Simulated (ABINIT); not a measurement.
**CsI (Pm-3m): Bethe-Salpeter spectra with ABINIT**

Wanted: excitons and ε₂ of CsI (Pm-3m), with cost.

Main program and level: ABINIT 10.8.3; PBE and many-body steps on it, plane waves.

## Step 1: The structure

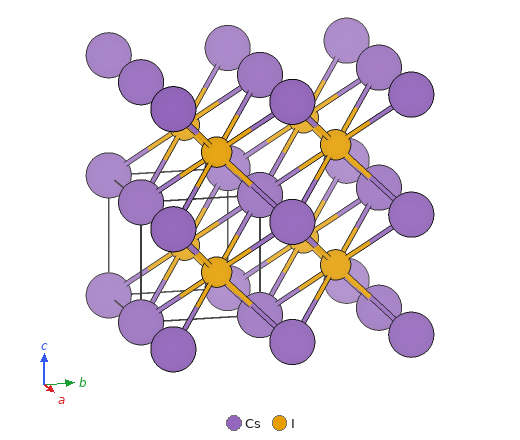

The cell as given, slightly off an axis (caesium purple, iodine orange). 2×2×2 cells are drawn. Some periodic images of atoms are drawn too.

The cell and positions come from the Crystallography Open Database and are kept as given unless a step says otherwise. Spin-orbit coupling is left out unless a step names it.

## Step 2: Empty states on the mesh, 4×4×4 mesh, 210 bands

This step: ABINIT 10.8.3; DFT, PBE, plane waves, norm-conserving pseudopotentials.

The sums over transitions need many empty states on a uniform mesh; this step solves for them.

File run.abi:

```
acell 3*1.0 Angstrom
rprim 
  4.566700000000 0.000000000000 0.000000000000
  0.000000000000 4.566700000000 0.000000000000
  0.000000000000 0.000000000000 4.566700000000
ntypat 2
znucl 55 53
natom 2
typat 1 2
xred 
  0.000000000000 0.000000000000 0.000000000000
  0.500000000000 0.500000000000 0.500000000000
pp_dirpath "pseudos"
pseudos "Cs.upf, I.upf"
ecut 31
ngkpt 4 4 4
nshiftk 1
shiftk 0 0 0
kptopt 1
chksymbreak 0
iscf -2
irdden 1
istwfk *1
nband 210
nbdbuf 18
tolwfr 1e-09
nstep 60
prtvol 0
indata_prefix "in"
outdata_prefix "out"
tmpdata_prefix "tmp"
```

The run is started by

```console
OMP_NUM_THREADS=1 mpirun -n 4 abinit run.abi > log
```

Numbers of over 12 decimals in the logs are rounded to 6 here.

What it wrote:

```text
.Version 10.8.3 of ABINIT. v10.8.2 released Aug 2026.

 Symmetries : space group Pm -3 m (#221); Bravais cP (primitive cubic)
[... echo of the input left out ...]
== DATASET  1 ==================================================================
-   mpi_nproc: 4, omp_nthreads: 1 (-1 if OMP is not activated)

--- !DatasetInfo
iteration_state: {dtset: 1, }
dimensions: {natom: 2, nkpt: 10, mband: 210, nsppol: 1, nspinor: 1, nspden: 1, mpw: 5400, }
cutoff_energies: {ecut:  31.0, pawecutdg:  -1.0, }
[...]
3.18926    3.18926    3.26591    3.26591    3.26591    3.32865    3.32871    3.32891
   3.33641    3.33670    3.33741    3.34213    3.35242    3.35349    3.35979    3.36196
   3.36250    3.36382
 prteigrs : prtvol=0 or 1, do not print more k-points.

== END DATASET(S) ==============================================================
================================================================================

 -outvars: echo values of variables after computation  --------
            nband         210
             nkpt          10
          spgroup         221
 [... the other variables as echoed above ...]

 Calculation completed.
```

The job ended after 2.4 min (4 MPI ranks of Arm Neoverse V1, shared host; peak memory 0.49 GiB; 9.7 min of CPU time).

This step gave:

```yaml
gap: 3.883 eV
k_of_the_valence_top: 0.5, 0.5, 0
k_of_the_conduction_bottom: 0, 0, 0
least_direct_gap: 3.969 eV
k_points_computed: 10
lowest_point_of_the_top_converged_band_above_the_valence_top: 82.4663 eV
```

On this mesh the gap is 3.883 eV.

The density comes from a self-consistent run that is not shown.

## Step 3: Screening, 4×4×4 mesh, 192 bands, screening to 149.7 eV

The RPA dielectric matrix is built and inverted for each q.

This step: RPA screening on PBE, plane waves, norm-conserving pseudopotentials.

run.abi: that of step 2 with these lines changed.

```diff
@@ -20,10 +20,11 @@
 chksymbreak 0
-iscf -2
-irdden 1
 istwfk *1
-nband 210
-nbdbuf 18
-tolwfr 1e-09
-nstep 60
-prtvol 0
+occopt 1
+irdwfk 1
+optdriver 3
+nband 192
+ecuteps 5.5
+inclvkb 2
+awtr 1
+symchi 1
 indata_prefix "in"
```

What it wrote:

```text
.Version 10.8.3 of ABINIT. v10.8.2 released Aug 2026.

 Symmetries : space group Pm -3 m (#221); Bravais cP (primitive cubic)
[... echo of the input left out ...]
== DATASET  1 ==================================================================
-   mpi_nproc: 4, omp_nthreads: 1 (-1 if OMP is not activated)

--- !DatasetInfo
iteration_state: {dtset: 1, }
dimensions: {natom: 2, nkpt: 10, mband: 192, nsppol: 1, nspinor: 1, nspden: 1, mpw: 5400, }
cutoff_energies: {ecut:  31.0, pawecutdg:  -1.0, }
[...]
--------------------------------------------------------------------------------
[... chi0 elements left out ...]
 For q-point:  0.000010 0.000020 0.000030
  dielectric constant =   3.1234
  dielectric constant without local fields =   3.8026

  Average fulfillment of the sum rule on Im[epsilon] for q-point    1 :     97.17  [%]
[... wings left out ...]
  q-point number  2        q = ( 0.250000, 0.000000, 0.000000) [r.l.u.]
--------------------------------------------------------------------------------
[... chi0 elements left out ...]
  Average fulfillment of the sum rule on Im[epsilon] for q-point    2 :    105.80  [%]

 [... 8 further q-points ...]
```

Wall time 81 s (4 MPI ranks); peak memory 1.7 GiB; 5.4 min of CPU time.

This step gave:

| Property | Result |
| --- | --- |
| ε∞ with local fields, on this mesh, along the program's q direction | 3.123 |
| the same without local fields | 3.803 |
| plasma frequency | 15.22 eV |
| plane waves in the screening matrix | 389 |

Local fields lower ε∞ by 18 %.

## Step 4: Self-energy, 4×4×4 mesh, 192 bands, screening to 149.7 eV

The self-energy is evaluated for the states that the input lists, and the levels follow from it, in one-shot runs by the linearised quasiparticle equation.

This step: G0W0 on PBE, plane waves, norm-conserving pseudopotentials.

run.abi: that of step 3 with these lines changed.

```diff
@@ -23,8 +23,17 @@
 irdwfk 1
-optdriver 3
+optdriver 4
 nband 192
+gwcalctyp 0
+ecutsigx 31
+symsigma 1
+nkptgw 2
+kptgw 
+  0.5000000000 0.5000000000 0.0000000000
+  0.0000000000 0.0000000000 0.0000000000
+bdgw 
+  6 10
+  6 11
 ecuteps 5.5
-inclvkb 2
-awtr 1
-symchi 1
+irdscr 1
+ppmodel 1
 indata_prefix "in"
```

What it wrote:

```text
.Version 10.8.3 of ABINIT. v10.8.2 released Aug 2026.

 Symmetries : space group Pm -3 m (#221); Bravais cP (primitive cubic)
[... echo of the input left out ...]
== DATASET  1 ==================================================================
-   mpi_nproc: 4, omp_nthreads: 1 (-1 if OMP is not activated)

--- !DatasetInfo
iteration_state: {dtset: 1, }
dimensions: {natom: 2, nkpt: 10, mband: 192, nsppol: 1, nspinor: 1, nspden: 1, mpw: 5400, }
cutoff_energies: {ecut:  31.0, pawecutdg:  -1.0, }
[...]
Band     E0 <VxcDFT>   SigX SigC(E0)      Z dSigC/dE  Sig(E)    E-E0       E
[...]
10   5.570  -6.929  -3.251  -3.078   0.840  -0.191  -6.425   0.504   6.074
       11   5.570  -6.929  -3.251  -3.078   0.840  -0.191  -6.425   0.504   6.074

== END DATASET(S) ==============================================================
================================================================================

 -outvars: echo values of variables after computation  --------
           etotal      0.0000000000E+00
            nband         192
             nkpt          10
          spgroup         221
 [... the other variables as echoed above ...]

 Calculation completed.
```

Run time: 55 s. Hardware: 4 MPI ranks; peak memory 1.9 GiB; 3.6 min of CPU time.

This step gave:

| Quantity | Value |
| --- | --- |
| G0W0 gap on the points computed | 5.659 eV |
| starting gap on the mesh | 3.883 eV |
| k of the valence top | 0.5, 0.5, 0 |
| k of the conduction bottom | 0, 0, 0 |
| least direct G0W0 gap on the computed points | 5.757 eV |

The gap on the mesh goes from 3.88 eV to 5.66 eV, a correction of +1.78 eV.

The gap opens by 1.776 eV; the next steps shift the empty bands rigidly by 1.776 eV.

## Step 5: Excitons

Optical absorption needs the electron-hole interaction, solved here in a basis of vertical transitions on the mesh.

This step: Bethe-Salpeter equation on PBE with a scissors shift, plane waves, norm-conserving pseudopotentials.

run.abi: that of step 4 with these lines changed.

```diff
@@ -23,17 +23,17 @@
 irdwfk 1
-optdriver 4
-nband 192
-gwcalctyp 0
-ecutsigx 31
-symsigma 1
-nkptgw 2
-kptgw 
-  0.5000000000 0.5000000000 0.0000000000
-  0.0000000000 0.0000000000 0.0000000000
-bdgw 
-  6 10
-  6 11
-ecuteps 5.5
+optdriver 99
+bs_calctype 1
+mbpt_sciss 1.776 eV
+bs_loband 6
+nband 15
+bs_exchange_term 1
+bs_coulomb_term 11
+bs_coupling 0
+bs_algorithm 1
+bs_freq_mesh 0 12 0.1 eV
+zcut 0.15 eV
+ecuteps 4
+ecutwfn 15.5
+inclvkb 2
 irdscr 1
-ppmodel 1
 indata_prefix "in"
```

What it wrote:

```text
.Version 10.8.3 of ABINIT. v10.8.2 released Aug 2026.

 Symmetries : space group Pm -3 m (#221); Bravais cP (primitive cubic)
[... echo of the input left out ...]
== DATASET  1 ==================================================================
-   mpi_nproc: 4, omp_nthreads: 1 (-1 if OMP is not activated)

--- !DatasetInfo
iteration_state: {dtset: 1, }
dimensions: {natom: 2, nkpt: 10, mband: 15, nsppol: 1, nspinor: 1, nspden: 1, mpw: 1888, }
cutoff_energies: {ecut:  15.5, pawecutdg:  -1.0, }
electrons: {nelect:   1.60000000E+01, charge:   0.00000000E+00, occopt:   1.00000000E+00, tsmear:   1.00000000E-02, }

 Exciton: Calculation of dielectric properties by solving the Bethe-Salpeter equation
 in frequency domain and reciprocal space on a transitions basis set.
 Based on a program developed by L. Reining, V. Olevano, F. Sottile,
 S. Albrecht, and G. Onida. Incorporated in ABINIT by M. Giantomassi.

.Using double precision arithmetic ; gwpc =  8

[... cell and pseudopotentials left out ...]
--------------------------------------------------------------------------------

 ==== K-mesh for the wavefunctions ====
 Number of points in the irreducible wedge :    10
[... list of points left out ...]
 Together with 48 symmetry operations and time-reversal symmetry
 yields    64 points in the full Brillouin Zone.

 ==== Q-mesh for the screening function ====
 Number of points in the irreducible wedge :    10
[... list of points left out ...]
 Together with 48 symmetry operations and time-reversal symmetry
 yields    64 points in the full Brillouin Zone.

 vcoul_init : cutoff-mode = AUXILIARY_FUNCTION
 q-points for optical limit:   1
     1)      0.000010    0.000020    0.000030
 setmesh: FFT mesh size selected  =    24x   24x   24
          total number of points  =        13824

 ==== Fundamental parameters for the solution of the Bethe-Salpeter equation: ====
 Algorithm: Direct diagonalization.
 Dimension of the v, W matrices,  npweps  = 251
 Cutoff for the wavefunctions,    npwwfn  = 1863
 Number of k-points in the IBZ,   nkibz   = 10
 Highest empty band included,     nband   = 15
 === Spin UP ===
 Number of resonant transitions          1344
 Lowest occupied state                   6
 Highest occupied state                  8
 Lowest unoccupied state                 9
 Highest unoccupied state                15
 Minimum frequency [eV]           Emin    =   0.00
 Maximum frequency [eV]           Emax    =  12.00
 Frequency step [eV]              dE      =   0.10
 Lorentzian broadening [eV]       eta     =   0.15
 RPA L0 with KS energies and KS wavefunctions
 Scissors operator energy [eV] =          1.78
 Local fields effects (v term) included
 Excitonic effects (W term) included
 Full W_GG' included
 W is read from an external SCR file
 Resonant-only calculation (Hermitian case)

 Calculating epsilon_Macro(q-->0,w), along the following directions:
 q = (  1.373477  0.000000  0.000000) [r.l.u.]
 q = (  0.000000  1.373477  0.000000) [r.l.u.]
 q = (  0.000000  0.000000  1.373477) [r.l.u.]
 q = (  1.373477  0.000000  0.000000) [r.l.u.]
 q = (  0.000000  1.373477  0.000000) [r.l.u.]
 q = (  0.000000  0.000000  1.373477) [r.l.u.]
 Number of electrons calculated from density =   15.9999; Expected =   16.0000
 average of density, n =  0.024895
 r_s =    2.1245
 omega_plasma =   15.2199 [eV]

. Writing resonant excitonic Hamiltonian on file out_BSR; file size=   0.01 [Gb].
 Direct diagonalization of the resonant excitonic Hamiltonian, Matrix size= 1344
. Using LAPACK sequential version.
 Excitonic eigenvalues in eV up to n=   32
   4.99518   4.99536   4.99548   5.27107   5.27186   5.27204   5.28870   5.28892
   5.28911   5.29952   5.30364   5.30502   5.73029   5.73204   5.73236   5.75485
   5.75523   5.75627   5.76411   5.76484   5.76525   5.81622   5.81636   5.81657
   5.88408   5.88638   5.88749   6.03892   6.04061   6.04754   6.07602   6.07642

 First excitonic eigenvalue=    5.00 [eV]
 Last  excitonic eigenvalue=   12.25 [eV]

 GW  direct gap       5.74  0.00 [eV]
 EXC direct gap       5.00  0.00 [eV]
 EXC binding energy   0.75  0.00 [eV]

 Excitonic eigenvalues up to the GW energy gap [eV]
  1 (  5.00  0.00)
  2 (  5.00  0.00)
  3 (  5.00  0.00)
  4 (  5.27  0.00)
  5 (  5.27  0.00)
  6 (  5.27  0.00)
[...]
13 (  5.73  0.00)
 14 (  5.73  0.00)
 15 (  5.73  0.00)

 Macroscopic dielectric function:
 omega [eV] <KS_RPA_nlf>  <GW_RPA_nlf>  <BSE>
   0.0000   3.0016   0.0000   2.5550   0.0000   2.7764   0.0000
   0.1000   3.0021   0.0017   2.5552   0.0007   2.7768   0.0012
   0.2000   3.0038   0.0033   2.5560   0.0015   2.7780   0.0024
   0.3000   3.0066   0.0050   2.5572   0.0022   2.7800   0.0036
   0.4000   3.0105   0.0067   2.5590   0.0030   2.7829   0.0048
   0.5000   3.0156   0.0085   2.5612   0.0038   2.7865   0.0061
   0.6000   3.0218   0.0103   2.5640   0.0045   2.7910   0.0073
   0.7000   3.0292   0.0121   2.5672   0.0053   2.7963   0.0086
   0.8000   3.0379   0.0139   2.5710   0.0061   2.8024   0.0099
   0.9000   3.0478   0.0159   2.5754   0.0069   2.8095   0.0113

 Writing KS-RPA macroscopic dielectric function without local fields to file: out_RPA_NLF_MDF
 Writing GW-RPA macroscopic dielectric function without local fields to file: out_GW_NLF_MDF
 Writing EXC Macroscopic dielectric function to file: out_EXC_MDF

== END DATASET(S) ==============================================================
================================================================================

 -outvars: echo values of variables after computation  --------
           etotal      0.0000000000E+00
            nband          15
             nkpt          10
          spgroup         221
 [... the other variables as echoed above ...]

 Calculation completed.
```

Elapsed: 67 s, on 4 MPI ranks; peak memory 0.48 GiB.

This step gave:

* direct gap of the transition levels: 5.745 eV
* transitions in the window: 1344
* first strong exciton (over a fiftieth of the strongest listed): 4.995 eV
* lowest state: 4.995 eV
* binding of the lowest state below the direct gap: 0.7498 eV
* Coulomb term of one mesh cell: 0.7168 eV

The binding is 1.0 times the screened Coulomb term of one mesh cell (0.72 eV), so it is not shown settled.

The lowest state lies at 4.995 eV, 0.750 eV under the direct gap.

Lines within 3 meV are set at the lowest of them, and the highest group, which the list may cut short, is left out; lines within 3 meV are set at the lowest of them, and the highest group, which the list may cut short, is left out. Lines of the exciton spectrum (strongest = 100):

| position (eV) | lines merged | oscillator strength, relative |
| --- | --- | --- |
| 4.995 | 3 | 100 |
| 5.271 | 3 | 51 |
| 5.289 | 3 | 0.0 |
| 5.300 | 1 | 0.0 |
| 5.304 | 2 | 0.0 |

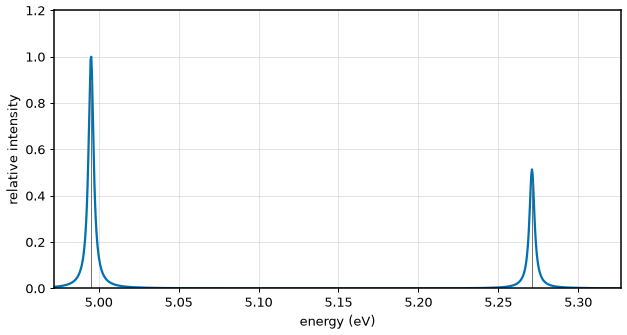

The exciton spectrum, broadened with Lorentzians of width 0.0039 eV; bars mark the lines.

The ε₂ has structure finer than the step of the table below, so its rows give means over 0.5 eV, whole bins alone (the curve runs from 0 to 11.9 eV). Peaks (eV: height): BSE 5.00: 3.98, 5.90: 6.36, 8.10: 4.94, 9.90: 2.74; no electron-hole interaction 7.40: 6.37, 8.70: 7.53; Kohn-Sham, no shift 5.60: 6.33, 6.90: 7.36.

Mean over the three Cartesian directions of q; broadening 0.15 eV; transition window only. Limits: finite bands, cutoff and mesh; no spin-orbit coupling; exciton not shown settled in the k mesh. The ε₂ by photon energy; means over each step:

| photon energy (eV) | BSE | no electron-hole interaction | Kohn-Sham, no shift |
| --- | --- | --- | --- |
| 0.5 | 0.00610 | 0.00377 | 0.00853 |
| 1.0 | 0.0127 | 0.00774 | 0.0180 |
| 1.5 | 0.0205 | 0.0122 | 0.0295 |
| 2.0 | 0.0304 | 0.0173 | 0.0451 |
| 2.5 | 0.0442 | 0.0237 | 0.0693 |
| 3.0 | 0.0656 | 0.0320 | 0.116 |
| 3.5 | 0.104 | 0.0436 | 0.285 |
| 4.0 | 0.192 | 0.0611 | 1.03 |
| 4.5 | 0.588 | 0.0914 | 1.29 |
| 5.0 | 2.91 | 0.163 | 3.50 |
| 5.5 | 3.16 | 0.624 | 5.70 |
| 6.0 | 4.75 | 1.07 | 4.16 |
| 6.5 | 2.78 | 2.02 | 5.03 |
| 7.0 | 2.74 | 4.77 | 6.09 |
| 7.5 | 3.52 | 5.21 | 3.57 |
| 8.0 | 4.26 | 4.30 | 2.72 |
| 8.5 | 3.70 | 5.97 | 2.11 |
| 9.0 | 2.90 | 4.80 | 1.35 |
| 9.5 | 2.34 | 3.14 | 0.762 |
| 10.0 | 2.10 | 2.42 | 0.436 |
| 10.5 | 1.07 | 1.93 | 0.429 |
| 11.0 | 0.707 | 0.866 | 0.354 |
| 11.5 | 0.656 | 0.623 | 0.101 |

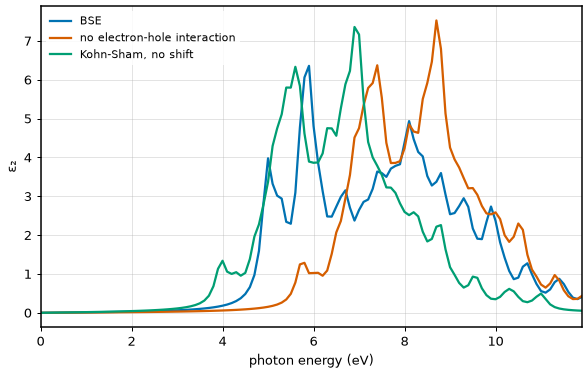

ε₂, plotted against photon energy.

## Step 6: Triplet (no exchange term)

run.abi: that of step 5 with these lines changed.

```diff
@@ -27,4 +27,4 @@
 bs_loband 6
-nband 15
-bs_exchange_term 1
+nband 12
+bs_exchange_term 0
 bs_coulomb_term 11
@@ -32,3 +32,3 @@
 bs_algorithm 1
-bs_freq_mesh 0 12 0.1 eV
+bs_freq_mesh 0 10 0.1 eV
 zcut 0.15 eV
```

What it wrote:

```text
.Version 10.8.3 of ABINIT. v10.8.2 released Aug 2026.

 Symmetries : space group Pm -3 m (#221); Bravais cP (primitive cubic)
[... echo of the input left out ...]
== DATASET  1 ==================================================================
-   mpi_nproc: 4, omp_nthreads: 1 (-1 if OMP is not activated)

--- !DatasetInfo
iteration_state: {dtset: 1, }
dimensions: {natom: 2, nkpt: 10, mband: 12, nsppol: 1, nspinor: 1, nspden: 1, mpw: 1888, }
cutoff_energies: {ecut:  15.5, pawecutdg:  -1.0, }
electrons: {nelect:   1.60000000E+01, charge:   0.00000000E+00, occopt:   1.00000000E+00, tsmear:   1.00000000E-02, }

 Exciton: Calculation of dielectric properties by solving the Bethe-Salpeter equation
 in frequency domain and reciprocal space on a transitions basis set.
 Based on a program developed by L. Reining, V. Olevano, F. Sottile,
 S. Albrecht, and G. Onida. Incorporated in ABINIT by M. Giantomassi.

.Using double precision arithmetic ; gwpc =  8

[... cell and pseudopotentials left out ...]
--------------------------------------------------------------------------------

 ==== K-mesh for the wavefunctions ====
 Number of points in the irreducible wedge :    10
[... list of points left out ...]
 Together with 48 symmetry operations and time-reversal symmetry
 yields    64 points in the full Brillouin Zone.

 ==== Q-mesh for the screening function ====
 Number of points in the irreducible wedge :    10
[... list of points left out ...]
 Together with 48 symmetry operations and time-reversal symmetry
 yields    64 points in the full Brillouin Zone.

 vcoul_init : cutoff-mode = AUXILIARY_FUNCTION
 q-points for optical limit:   1
     1)      0.000010    0.000020    0.000030
 setmesh: FFT mesh size selected  =    24x   24x   24
[...]
average of density, n =  0.024895
 r_s =    2.1245
 omega_plasma =   15.2199 [eV]

. Writing resonant excitonic Hamiltonian on file out_BSR; file size=   0.00 [Gb].
 Direct diagonalization of the resonant excitonic Hamiltonian, Matrix size= 768
. Using LAPACK sequential version.
 Excitonic eigenvalues in eV up to n=   32
   4.96868   4.96926   4.96938   5.22915   5.22960   5.22978   5.27907   5.27923
   5.27947   5.29427   5.30346   5.30603   5.69112   5.69307   5.69351   5.75529
   5.75535   5.75588   5.76747   5.76797   5.76829   5.81206   5.81216   5.81231
   5.83377   5.83621   5.83642   6.03382   6.04285   6.04436   6.05783   6.05905

 First excitonic eigenvalue=    4.97 [eV]
 Last  excitonic eigenvalue=   10.27 [eV]

 GW  direct gap       5.74  0.00 [eV]
 EXC direct gap       4.97  0.00 [eV]
 EXC binding energy   0.78  0.00 [eV]

 Excitonic eigenvalues up to the GW energy gap [eV]
  1 (  4.97  0.00)
  2 (  4.97  0.00)
  3 (  4.97  0.00)
[...]
14 (  5.69  0.00)
 15 (  5.69  0.00)

 Macroscopic dielectric function:
 omega [eV] <KS_RPA_nlf>  <GW_RPA_nlf>  <BSE>
   0.0000   2.7374   0.0000   2.3361   0.0000   2.6975   0.0000
   0.1000   2.7379   0.0016   2.3363   0.0007   2.6980   0.0014
   0.2000   2.7395   0.0031   2.3370   0.0014   2.6995   0.0029
[...]
0.8000   2.7714   0.0131   2.3508   0.0056   2.7286   0.0119
   0.9000   2.7806   0.0149   2.3548   0.0063   2.7370   0.0135

 Writing KS-RPA macroscopic dielectric function without local fields to file: out_RPA_NLF_MDF
 Writing GW-RPA macroscopic dielectric function without local fields to file: out_GW_NLF_MDF
 Writing EXC Macroscopic dielectric function to file: out_EXC_MDF

== END DATASET(S) ==============================================================
================================================================================

 -outvars: echo values of variables after computation  --------
           etotal      0.0000000000E+00
            nband          12
             nkpt          10
          spgroup         221
 [... the other variables as echoed above ...]

 Calculation completed.
```

The job ended after 22 s (4 MPI ranks; peak memory 0.43 GiB; 90 s of CPU time).

The lowest triplet lies at 4.969 eV; without spin-orbit coupling triplets are dark, so no spectrum is read.

[end of part 1 of 3]

[Paths, hosts, dates, memory and timing lines, banners, echoed tables and standing remarks are left out of the program output.]

[Logs are printed without paths, hosts, clocks, repeated set-up lines and the standing remarks that a program may print on its own settings, such as how far it seeks lower states.]

[Runs of the session that timed out or met a known fault of the program may be left out.]

[Hosts, paths, dates, database ids (printed as entryN), source tags and the programs' standing remarks are cut or masked in the printed files.]

[G0W0 gaps are taken among the corrected bands and points alone; a level outside them can change the order at an edge.]

[Where the unnamed code stands beside ABINIT at settings called matched, ABINIT's density can come from a denser mesh and the files from another edition; pairs whose starting gaps differed by over 0.03 eV were left out, so agreement reads better than it is.]
